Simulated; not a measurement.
# Charge states of Pb_Al in AlN

Pb on an Al site (Pb_Al) in AlN (P6₃mc), in a supercell of 72 atoms. The total energies were computed with r²SCAN. Formation energies are given with chemical potentials of the pure elements. For Al that is the Al-rich limit. Other conditions shift all charge states alike, by an amount that depends on the compounds of Pb too. The solid line is the lowest formation energy, dotted lines continue each charge state, and the slope is the charge.

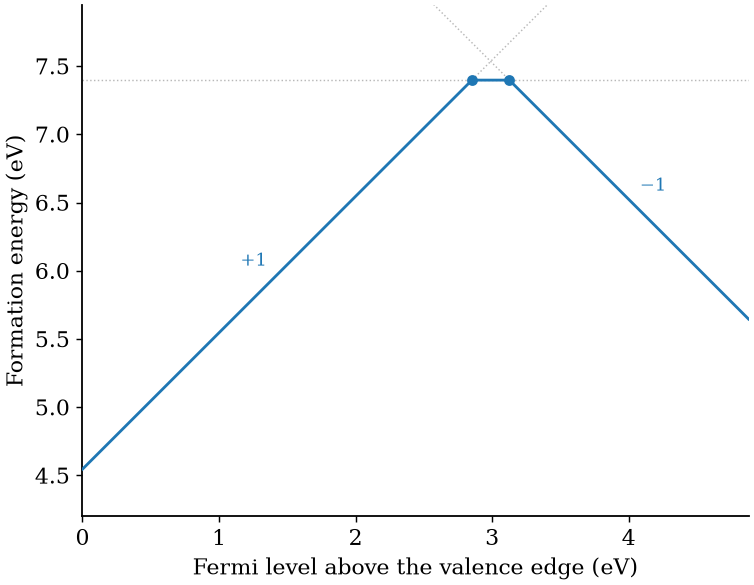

**Where is the level ε(0/−1)?** 3.13 eV above the valence edge, which is 1.75 eV below the conduction edge.

**Does it act as a donor or an acceptor when the Fermi level is in the middle of the gap?** As a donor: it is positively charged.

Charge states from +1 to −1 were run. Charged states carry corrections for the periodic images and the potential's zero, of up to 0.61 eV. The gap is 4.88 eV in r²SCAN, as a rule still less than the measured one. The chemical potential of Pb is that of the pure element; where a compound with the host's elements holds it more firmly, the true limit is lower, which raises all these energies alike and leaves the levels alone.

Wall times in the study that this comes from, which may hold more runs than are used here, all on 4 threads of Arm Neoverse V1, shared host:

| run | level | formula | atoms | charge | k-mesh | cutoff | runs | wall time |
| --- | --- | --- | --- | --- | --- | --- | --- | --- |
| relaxation of atoms | r2SCAN | Al35PbN36 | 72 | -1 | 1×1×1 | 500 eV | 1 | 2.3 min |
| relaxation of atoms | r2SCAN, spin-polarised | Al35PbN36 | 72 | 0 | 1×1×1 | 500 eV | 1 | 4.1 min |
| relaxation of atoms | r2SCAN | Al35PbN36 | 72 | +1 | 1×1×1 | 500 eV | 1 | 79 s |
| relaxation of atoms | r2SCAN, spin-polarised | Al35PbN36 | 72 | +1 | 1×1×1 | 500 eV | 1 | 4.9 min |
| relaxation of atoms and bands | r2SCAN | AlN | 8 | 0 | 3×3×1 | 500 eV | 1 | 11 s |
| SCF, from a saved state | r2SCAN | Al35PbN36 | 72 | -1 | 2×2×2 | 500 eV | 1 | 89 s |
| SCF, from a saved state | r2SCAN, spin-polarised | Al35PbN36 | 72 | 0 | 2×2×2 | 500 eV | 3 | 3.2 to 3.4 min each |
| SCF and fields at the nuclei, from a saved state | r2SCAN, spin-polarised | Al35PbN36 | 72 | 0 | 2×2×2 | 500 eV | 1 | 3.7 min |
| SCF, from a saved state | r2SCAN | Al35PbN36 | 72 | +1 | 2×2×2 | 500 eV | 1 | 88 s |
| SCF and fields at the nuclei, from a saved state | r2SCAN, spin-polarised | Al35PbN36 | 72 | +1 | 2×2×2 | 500 eV | 1 | 3.5 min |
| SCF and bands | r2SCAN | AlN | 8 | 0 | 6×6×2 | 500 eV | 1 | 7.4 s |
| place-levels (post-processing) | r2SCAN | Al35PbN36 | 72 | 0 | – | – | 1 | 0.47 s |

Each time is that of one step. Some steps read the files of earlier runs, which need not all be listed here.
